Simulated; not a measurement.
**Geometry relaxation of YbCuBi (part 1 of 2)**

The run: geometry relaxation of YbCuBi (P6₃mc, 6 atoms in the cell). Method and program: DFT PBEsol, scalar-relativistic, plane waves, PAW, no spin polarisation.

The structure derives from a Materials Project entry. Figures and captions count atoms from 1; the log counts them from 0 in places.

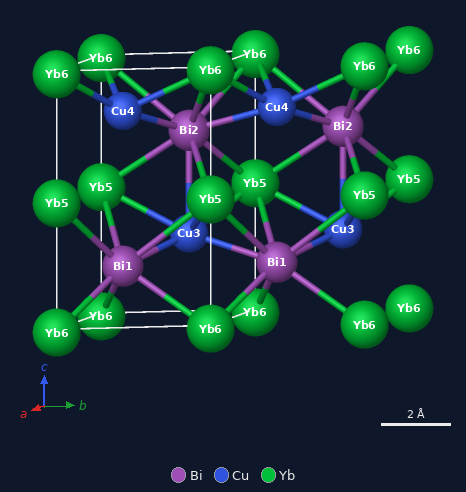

**Figure 1.** The structure as given in the input (ball-and-stick view of the cell of the calculation, repeated 1 × 2 × 1, seen slightly off an axis; atoms are numbered from 1 in the order of the input). An atom can appear more than once, as a periodic image.

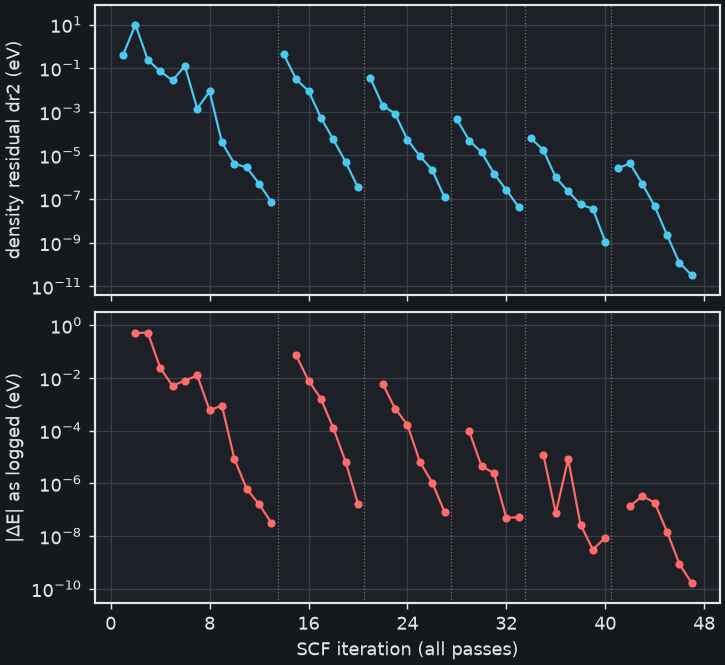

**Figure 2.** Convergence of the self-consistent field: density residual dr2 and size of the energy change against the SCF iteration. The dotted lines part the SCF passes of the relaxation: geometry steps, rejected trials and re-solves on a re-selected basis. The 6 passes take 6 to 13 iterations each, 47 in all.

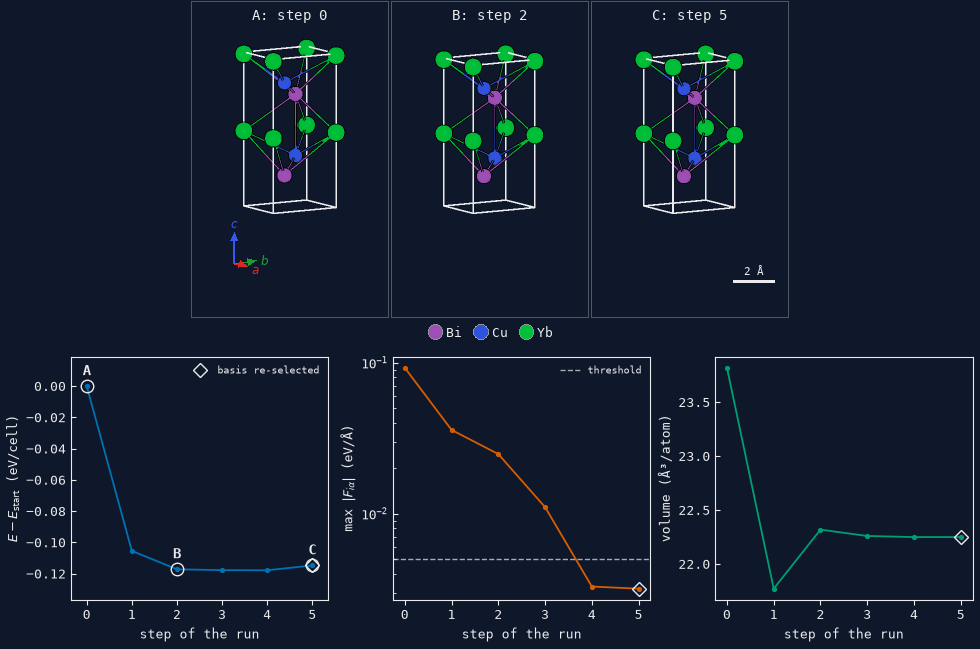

**Figure 3.** Frames of the relaxation (ball-and-stick view of the cell of the calculation, seen at an oblique angle) above the curves, on which the letters mark them (the first geometry is step 0 here and step 1 in the log).

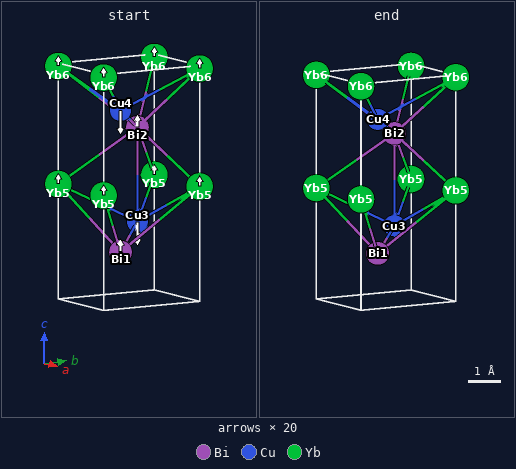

**Figure 4.** Before (left) and after (right) the relaxation, at one scale (ball-and-stick view of the cell of the calculation, seen at an oblique angle). The white arrows give the displacements (without the part carried along by the change of the cell), magnified 20 times. The energy falls by 0.118 eV per cell of the calculation in 4 geometry steps. Largest force component: 0.093 eV/Å at the start, 0.0032 eV/Å at the end. Pressure: −3.39 GPa at the start and 0.01 GPa at the end. The largest moves relative to the cell, 0.041 Å, are those of Cu3 and Cu4. By element the largest moves are Cu 0.041 Å, Bi 0.023 Å, Yb 0.018 Å. The volume changes by −6.6 %, with a = b 4.651 → 4.589 Å (−1.3 %), c 7.628 → 7.320 Å (−4.0 %). Among the contacts that change: Bi1–Yb5 3.380 → 3.299 Å, Bi1–Yb6 3.212 → 3.145 Å, Bi1–Cu3 2.794 → 2.734 Å, Bi1–Cu4 3.044 → 2.986 Å. The space group stays P6_3mc (No. 186). A last SCF at the same geometry on a re-selected plane-wave basis shifts the energy by +3.1 meV per cell of the calculation. (Atoms are counted from 1 in the order of the input.)

These pictures come from the run below.

**Input**
```yaml
crystal:
  lattice:
    - [4.65126158, 0.0, 0.0]
    - [-2.32563079, 4.02811069, 0.0]
    - [0.0, 0.0, 7.62806796]
  atoms:
    - { symbol: Bi, position: [0.6666666667, 0.3333333333, 0.218422] }
    - { symbol: Bi, position: [0.3333333333, 0.6666666667, 0.718422] }
    - { symbol: Cu, position: [0.3333333333, 0.6666666667, 0.319311] }
    - { symbol: Cu, position: [0.6666666667, 0.3333333333, 0.819311] }
    - { symbol: Yb, position: [0.0, 0.0, 0.487467] }
    - { symbol: Yb, position: [0.0, 0.0, 0.987467] }
basis:
  ecutwfc: 420
kpoints:
  mp_grid: { grid: [9, 9, 4] }
hamiltonian:
  xc: pbesol
scf:
  occupations: { method: gaussian, width: 0.05 }
output:
  forces: true
  stress: true
  eigenvalues: true
relax:
  adjacent_minimum: "off"
  f_tol: 0.005
  max_steps: 80
  cell: { stress_tol: 0.05 }
```

Launch command:
```bash
dft run input.yaml --threads 8 --pin off --max-ram 14336MiB --backend cpu --events-out ev --progress --plain --runs-dir out
```

**The program's output**
```
Engine: dft, x86_64-unknown-linux-gnu
Pseudopotentials: kind: paw
Pseudopotential: Bi, paw, valence charge 15, recommended cutoff 420 eV (normal), Bi.paw
Pseudopotential: Cu, paw, valence charge 19, recommended cutoff 420 eV (normal), Cu.paw
Pseudopotential: Yb, paw, valence charge 24, recommended cutoff 420 eV (normal), Yb.paw
Functional definition: PBEsol
  exchange = pbesol_x
  correlation = pbesol_c
Crystal: 6 atoms, lattice volume = 142.918 Å³
Basis set: ecut = 420 eV, 2779 PW (Γ), exchange–correlation on 64×64×108 points (8 copies of the dense FFT grid, shifted against one another)
Bands: 70, of which v1, the nominal top of the filled ones, is band 58 counted from 1 (57 counted from 0)
Symmetry: 12 space group operations
Space group: P63mc (ITA 186), of the structure as read, at distance tolerance 5.2e-5 Å
k-points: 36 of 324 (time reversal used)
Non-local potential: Bi, projectors of the file, l = 0: 2, l = 1: 2, l = 2: 2, l = 3: 2
Non-local potential: Cu, projectors of the file, l = 0: 3, l = 1: 2, l = 2: 3, l = 3: 1
Non-local potential: Yb, projectors of the file, l = 0: 3, l = 1: 2, l = 2: 2, l = 3: 3
PAW form: soft (Blöchl's): semilocal exchange-correlation on the pseudo side does not see the compensation charge
PAW frozen core: Bi, regenerated for the run's functional, and the local potential with it (the file was generated under x = pbe(κ = 0.804, μ = 0.2195149727645171), c = pbe(β = 0.06672455060314922))
PAW frozen core: Cu, regenerated for the run's functional, and the local potential with it (the file was generated under x = pbe(κ = 0.804, μ = 0.2195149727645171), c = pbe(β = 0.06672455060314922))
PAW frozen core: Yb, regenerated for the run's functional, and the local potential with it (the file was generated under x = pbe(κ = 0.804, μ = 0.2195149727645171), c = pbe(β = 0.06672455060314922))
PAW one-centre angular grid: Bi, 590 points (default); XC on 64 Gauss nodes
PAW one-centre angular grid: Cu, 590 points (default); XC on 64 Gauss nodes
PAW one-centre angular grid: Yb, 590 points (default); XC on 64 Gauss nodes
Initial density: superposition of atomic densities (neutral atoms: chi_scale 0, normalization atom), corrected by the library's trained network
Initial wavefunctions: pseudopotential atomic-orbital guess
Functional: x = pbesol(κ = 0.804, μ = 0.12345679012345678), c = pbesol(β = 0.046)
SCF iter   1: F=—  HF=-65017.384804 eV  |F-HF|=—  |Δ(HF+E_count)|=         —  Δρ=1.72e-2  dr2=4.00e-1  ethr=1.77e-3  ⟨swp⟩=6.0  Hψ=10852  notcnv=0  defer=15
preconditioner: auto → LDOS  [insulator: Δε(μ)=0.155 eV  Ē_g=12.409 eV  σ=0.050 eV  W_gap=0.52  n_scr=36 (ndim 8)  ℏωp=30.4 eV  f_vac=0.011  D(μ)=2.17/eV (n_scr^D=10)  ε∞_Penn≈7.0  β→1.0]
SCF iter   2: F=—  HF=-65017.888745 eV  |F-HF|=—  |Δ(HF+E_count)|=   5.04e-1  Δρ=8.86e-2  dr2=9.98e0  ethr=3.45e-4  ⟨swp⟩=3.8  Hψ=5861  notcnv=0  defer=177  recentre
preconditioner: auto → Kerker (q_TF=auto, 2.635 Å⁻¹)  [metal: Δε(μ)=0.022 eV  Ē_g=12.288 eV  σ=0.050 eV  W_gap=0.23  n_scr=36 (ndim 8)  ℏωp=30.4 eV  f_vac=0.008  D(μ)=12.61/eV (n_scr^D=146)  β→0.5]
SCF iter   3: F=—  HF=-65017.363060 eV  |F-HF|=—  |Δ(HF+E_count)|=   5.26e-1  Δρ=1.28e-2  dr2=2.42e-1  ethr=3.45e-4  ⟨swp⟩=3.3  Hψ=5668  notcnv=0  defer=136
SCF iter   4: F=—  HF=-65017.338683 eV  |F-HF|=—  |Δ(HF+E_count)|=   2.44e-2  Δρ=6.54e-3  dr2=7.15e-2  ethr=2.08e-4  ⟨swp⟩=2.0  Hψ=4475  notcnv=0  defer=155
SCF iter   5: F=—  HF=-65017.333698 eV  |F-HF|=—  |Δ(HF+E_count)|=   4.98e-3  Δρ=3.70e-3  dr2=2.77e-2  ethr=6.16e-5  ⟨swp⟩=1.6  Hψ=2538  notcnv=0  defer=155
SCF iter   6: F=—  HF=-65017.341629 eV  |F-HF|=—  |Δ(HF+E_count)|=   7.93e-3  Δρ=1.03e-2  dr2=1.26e-1  ethr=2.39e-5  ⟨swp⟩=2.5  Hψ=4521  notcnv=0  defer=155  recentre
SCF iter   7: F=—  HF=-65017.329245 eV  |F-HF|=—  |Δ(HF+E_count)|=   1.24e-2  Δρ=1.04e-3  dr2=1.40e-3  ethr=2.39e-5  ⟨swp⟩=2.0  Hψ=3947  notcnv=0  defer=174
SCF iter   8: F=—  HF=-65017.329837 eV  |F-HF|=—  |Δ(HF+E_count)|=   5.92e-4  Δρ=2.45e-3  dr2=8.55e-3  ethr=1.20e-6  ⟨swp⟩=2.1  Hψ=4431  notcnv=0  defer=174
SCF iter   9: F=—  HF=-65017.328946 eV  |F-HF|=—  |Δ(HF+E_count)|=   8.91e-4  Δρ=1.73e-4  dr2=3.92e-5  ethr=1.20e-6  ⟨swp⟩=2.0  Hψ=4136  notcnv=0  defer=174
SCF iter  10: F=—  HF=-65017.328955 eV  |F-HF|=—  |Δ(HF+E_count)|=   8.49e-6  Δρ=5.91e-5  dr2=4.22e-6  ethr=3.38e-8  ⟨swp⟩=2.0  Hψ=4139  notcnv=0  defer=174
SCF iter  11: F=—  HF=-65017.328955 eV  |F-HF|=—  |Δ(HF+E_count)|=   6.11e-7  Δρ=4.42e-5  dr2=2.81e-6  ethr=3.64e-9  ⟨swp⟩=2.0  Hψ=4140  notcnv=0  defer=174
SCF iter  12: F=—  HF=-65017.328955 eV  |F-HF|=—  |Δ(HF+E_count)|=   1.60e-7  Δρ=1.81e-5  dr2=5.10e-7  ethr=2.43e-9  ⟨swp⟩=1.3  Hψ=2367  notcnv=0  defer=174
SCF iter  13: F=-65017.328955 eV  HF=-65017.328955 eV  |F-HF|=8.58e-8  |Δ(HF+E_count)|=   3.15e-8  Δρ=7.51e-6  dr2=7.29e-8  ethr=8.62e-11  ⟨swp⟩=11.2  Hψ=16141  notcnv=0
SCF 1 converged in 13 iterations: F = -65017.328955 eV  dr2 = 7.29e-8
  greatest PAW one-centre occupation: 1.000 electrons in one spin orbital (limit 2), on the Cu atom at site 3 (counted from 0), in its partial waves of l = 0
relax step   1: F+E_penalty+E_count = -65017.32895500 eV  Δ(F+E_penalty+E_count) = +0.000e0 eV  max|allowed force component| = 9.270e-2 eV/Å  Δτ_max = 0.0000 Å  P = -3.389 GPa  Ω = 142.918 Å³  (13 SCF iters, dr2 threshold 1.00e-7 eV, accepted)
Crystal: 6 atoms, lattice volume = 130.632 Å³
Basis set: ecut = 420 eV, 2575 PW (Γ), exchange–correlation on 64×64×108 points (8 copies of the dense FFT grid, shifted against one another)
Initial density: handed on by an earlier stage of this run
Initial wavefunctions: those handed on with the density
iter 1 solved again at ethr=3.77e-4 eV; its pass at ethr=3.10e-3 eV (dr2=4.38e-1 eV) is discarded
SCF iter   1: F=—  HF=-65017.514962 eV  |F-HF|=—  |Δ(HF+E_count)|=         —  Δρ=2.11e-2  dr2=4.35e-1  ethr=3.77e-4  ⟨swp⟩=2.2  Hψ=16488  notcnv=0
preconditioner: auto → Resta (q_TF=auto, 2.675 Å⁻¹)  ε∞=7.4  [insulator: Δε(μ)=0.075 eV  Ē_g=12.585 eV  σ=0.050 eV  W_gap=0.58  n_scr=36 (ndim 8)  ℏωp=31.8 eV  f_vac=0.000  D(μ)=1.64/eV (n_scr^D=2)  ε∞_Penn≈7.4]
SCF iter   2: F=—  HF=-65017.443812 eV  |F-HF|=—  |Δ(HF+E_count)|=   7.12e-2  Δρ=4.76e-3  dr2=3.09e-2  ethr=3.75e-4  ⟨swp⟩=3.0  Hψ=4172  notcnv=0
SCF iter   3: F=—  HF=-65017.435848 eV  |F-HF|=—  |Δ(HF+E_count)|=   7.96e-3  Δρ=2.20e-3  dr2=9.03e-3  ethr=2.67e-5  ⟨swp⟩=2.1  Hψ=4398  notcnv=0  defer=104
SCF iter   4: F=—  HF=-65017.434225 eV  |F-HF|=—  |Δ(HF+E_count)|=   1.62e-3  Δρ=6.15e-4  dr2=5.42e-4  ethr=7.78e-6  ⟨swp⟩=2.0  Hψ=2989  notcnv=0  defer=104
SCF iter   5: F=—  HF=-65017.434352 eV  |F-HF|=—  |Δ(HF+E_count)|=   1.27e-4  Δρ=2.66e-4  dr2=5.47e-5  ethr=4.68e-7  ⟨swp⟩=3.4  Hψ=5300  notcnv=0  defer=104
SCF iter   6: F=—  HF=-65017.434346 eV  |F-HF|=—  |Δ(HF+E_count)|=   6.60e-6  Δρ=5.25e-5  dr2=5.01e-6  ethr=4.72e-8  ⟨swp⟩=2.5  Hψ=3881  notcnv=0  defer=104
SCF iter   7: F=-65017.434345 eV  HF=-65017.434345 eV  |F-HF|=4.70e-7  |Δ(HF+E_count)|=   1.66e-7  Δρ=1.80e-5  dr2=3.41e-7  ethr=5.17e-10  ⟨swp⟩=14.2  Hψ=19627  notcnv=0
SCF 2 converged in 7 iterations: F = -65017.434345 eV  dr2 = 3.41e-7
relax step   2: F+E_penalty+E_count = -65017.43434495 eV  Δ(F+E_penalty+E_count) = -1.054e-1 eV  max|allowed force component| = 3.590e-2 eV/Å  Δτ_max = 0.0353 Å  P = +1.477 GPa  Ω = 130.632 Å³  energy of the carried Pulay correction = +4.146e-3 eV  (7 SCF iters, dr2 threshold 6.00e-7 eV, accepted)
Crystal: 6 atoms, lattice volume = 133.915 Å³
Basis set: ecut = 420 eV, 2623 PW (Γ), exchange–correlation on 64×64×108 points (8 copies of the dense FFT grid, shifted against one another)
iter 1 solved again at ethr=2.95e-5 eV; its pass at ethr=3.10e-3 eV (dr2=3.42e-2 eV) is discarded
SCF iter   1: F=—  HF=-65017.452950 eV  |F-HF|=—  |Δ(HF+E_count)|=         —  Δρ=5.85e-3  dr2=3.51e-2  ethr=2.95e-5  ⟨swp⟩=2.7  Hψ=13585  notcnv=0
preconditioner: auto → Resta (q_TF=auto, 2.664 Å⁻¹)  ε∞=7.2  [insulator: Δε(μ)=0.104 eV  Ē_g=12.666 eV  σ=0.050 eV  W_gap=0.77  n_scr=36 (ndim 8)  ℏωp=31.4 eV  f_vac=0.000  D(μ)=1.61/eV (n_scr^D=2)  ε∞_Penn≈7.2]
SCF iter   2: F=—  HF=-65017.446963 eV  |F-HF|=—  |Δ(HF+E_count)|=   5.99e-3  Δρ=1.16e-3  dr2=1.93e-3  ethr=2.95e-5  ⟨swp⟩=2.1  Hψ=3892  notcnv=0
SCF iter   3: F=—  HF=-65017.446276 eV  |F-HF|=—  |Δ(HF+E_count)|=   6.87e-4  Δρ=6.31e-4  dr2=8.21e-4  ethr=1.66e-6  ⟨swp⟩=2.8  Hψ=5067  notcnv=0
SCF iter   4: F=—  HF=-65017.446109 eV  |F-HF|=—  |Δ(HF+E_count)|=   1.67e-4  Δρ=1.88e-4  dr2=5.24e-5  ethr=7.08e-7  ⟨swp⟩=2.0  Hψ=3211  notcnv=0
SCF iter   5: F=—  HF=-65017.446115 eV  |F-HF|=—  |Δ(HF+E_count)|=   6.66e-6  Δρ=1.13e-4  dr2=9.46e-6  ethr=4.52e-8  ⟨swp⟩=2.2  Hψ=4763  notcnv=0
SCF iter   6: F=—  HF=-65017.446114 eV  |F-HF|=—  |Δ(HF+E_count)|=   1.06e-6  Δρ=3.65e-5  dr2=2.16e-6  ethr=8.15e-9  ⟨swp⟩=2.1  Hψ=3952  notcnv=0
SCF iter   7: F=-65017.446114 eV  HF=-65017.446114 eV  |F-HF|=2.18e-7  |Δ(HF+E_count)|=   8.30e-8  Δρ=8.44e-6  dr2=1.19e-7  ethr=5.17e-10  ⟨swp⟩=10.0  Hψ=16583  notcnv=0
SCF 3 converged in 7 iterations: F = -65017.446114 eV  dr2 = 1.19e-7
relax step   3: F+E_penalty+E_count = -65017.44611394 eV  Δ(F+E_penalty+E_count) = -1.177e-2 eV  max|allowed force component| = 2.482e-2 eV/Å  Δτ_max = 0.0015 Å  P = -0.161 GPa  Ω = 133.915 Å³  energy of the carried Pulay correction = +3.002e-3 eV  (7 SCF iters, dr2 threshold 6.00e-7 eV, accepted)
Crystal: 6 atoms, lattice volume = 133.562 Å³
iter 1 solved again at ethr=4.43e-7 eV; its pass at ethr=3.10e-3 eV (dr2=5.14e-4 eV) is discarded
SCF iter   1: F=—  HF=-65017.446738 eV  |F-HF|=—  |Δ(HF+E_count)|=         —  Δρ=6.58e-4  dr2=4.52e-4  ethr=4.43e-7  ⟨swp⟩=3.9  Hψ=12353  notcnv=0
preconditioner: auto → Resta (q_TF=auto, 2.665 Å⁻¹)  ε∞=7.2  [insulator: Δε(μ)=0.101 eV  Ē_g=12.631 eV  σ=0.050 eV  W_gap=0.73  n_scr=36 (ndim 8)  ℏωp=31.5 eV  f_vac=0.000  D(μ)=1.61/eV (n_scr^D=2)  ε∞_Penn≈7.2]
SCF iter   2: F=—  HF=-65017.446645 eV  |F-HF|=—  |Δ(HF+E_count)|=   9.31e-5  Δρ=2.02e-4  dr2=4.82e-5  ethr=3.90e-7  ⟨swp⟩=2.0  Hψ=2917  notcnv=0
SCF iter   3: F=—  HF=-65017.446649 eV  |F-HF|=—  |Δ(HF+E_count)|=   4.42e-6  Δρ=1.05e-4  dr2=1.38e-5  ethr=4.16e-8  ⟨swp⟩=2.0  Hψ=4533  notcnv=0
SCF iter   4: F=—  HF=-65017.446647 eV  |F-HF|=—  |Δ(HF+E_count)|=   2.45e-6  Δρ=3.60e-5  dr2=1.48e-6  ethr=1.19e-8  ⟨swp⟩=2.0  Hψ=4207  notcnv=0
SCF iter   5: F=—  HF=-65017.446647 eV  |F-HF|=—  |Δ(HF+E_count)|=   4.86e-8  Δρ=1.35e-5  dr2=2.61e-7  ethr=1.28e-9  ⟨swp⟩=2.5  Hψ=4603  notcnv=0
SCF iter   6: F=-65017.446646 eV  HF=-65017.446647 eV  |F-HF|=3.34e-8  |Δ(HF+E_count)|=   5.16e-8  Δρ=6.57e-6  dr2=4.28e-8  ethr=6.11e-11  ⟨swp⟩=9.2  Hψ=16299  notcnv=0
SCF 4 converged in 6 iterations: F = -65017.446646 eV  dr2 = 4.28e-8
relax step   4: F+E_penalty+E_count = -65017.44664647 eV  Δ(F+E_penalty+E_count) = -5.325e-4 eV  max|allowed force component| = 1.104e-2 eV/Å  Δτ_max = 0.0047 Å  P = -0.008 GPa  Ω = 133.562 Å³  energy of the carried Pulay correction = +3.124e-3 eV  (6 SCF iters, dr2 threshold 7.09e-8 eV, accepted)
Crystal: 6 atoms, lattice volume = 133.502 Å³
iter 1 solved again at ethr=5.33e-8 eV; its pass at ethr=3.10e-3 eV (dr2=6.18e-5 eV) is discarded
```

Timing: the PBEsol cell relaxation behind this (6 atoms in its input) took 26 s (wall time) on 8 threads of Intel Xeon Platinum 8488C (Sapphire Rapids), with a peak memory of 0.97 GiB. The host was shared, and the program was a development build.
